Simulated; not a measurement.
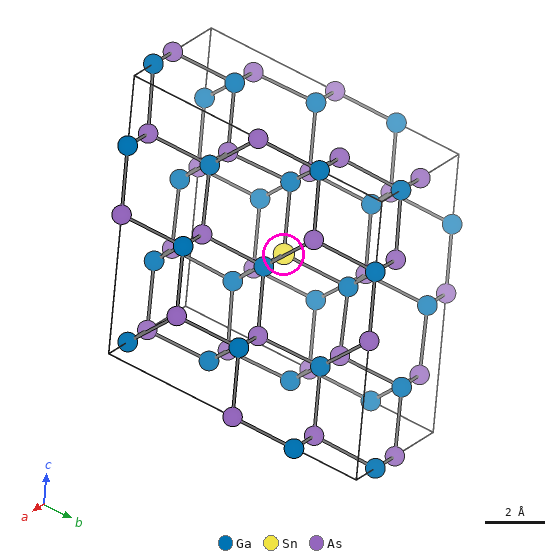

The figure gives a ball-and-stick picture of the atoms, viewed from a general direction. The supercell is outlined; an atom on or near a face, edge or corner is repeated at each equivalent position. The host is GaAs, in a cell of 32 sites, and the cell is neutral. A ring marks the defect's site.

**Which defect is modelled here, and what are its neighbours?**

Tin on an arsenic site (a substitutional impurity). It is bonded to four Ga in a tetrahedral arrangement at about 2.5 Å.

Level of theory and settings: unnamed code, DFT LDA, scalar-relativistic, plane waves, PAW, a kinetic-energy cutoff of 420 eV, a 3×3×3 sampling of the Brillouin zone, Gaussian smearing of 0.02 eV, collinear spins.

**Is there a net moment in the defective cell?**

No net moment in this solution; with an odd number of electrons that comes from partly filled bands.

The atoms were relaxed in the host's cell with DFT LDA, scalar-relativistic, plane waves, PAW.

Cost: the LDA relaxation behind this (32 atoms in its input) took 21 min on 4 threads of Intel Xeon at 2.1 GHz (Emerald Rapids), with a peak memory of 5.8 GiB. The machine was shared, so the time is rough. The program was a development build.
